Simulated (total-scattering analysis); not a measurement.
# Neighbours and bond angles in amorphous Pd

The sample is amorphous Pd at 300 K, 800 atoms in a periodic box. The method: classical molecular dynamics, EAM universal-3 functions (Foiles, Baskes and Daw, Phys. Rev. B 33, 7983 (1986)). The density is 11.69 g/cm³. All curves are averages over 8.0 ps. How it was made: 800 atoms placed at random at 10.5 g/cm³, melted at 2470 K for 8 ps, cooled at 100 K/ps. So fast a quench leaves no time for crystals.

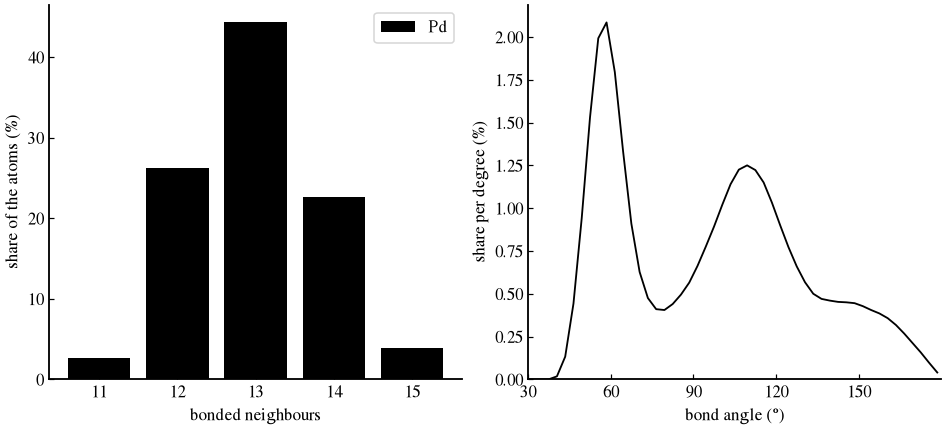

Two atoms count as bonded up to 3.60 Å for Pd–Pd, the first minimum of their pair function. 44 % of the Pd atoms have 13 neighbours (12.98 on average). The angles between two bonds at an atom cluster around 58° and 109°. An angle near 60° belongs to three atoms that are all neighbours of one another, as in dense packings.

Values given without a source come from calculations.

The run (LAMMPS, dynamics of 35439 steps in all, Pd, 800 atoms) took 32 s on 1 thread of Arm Neoverse V1, shared host.
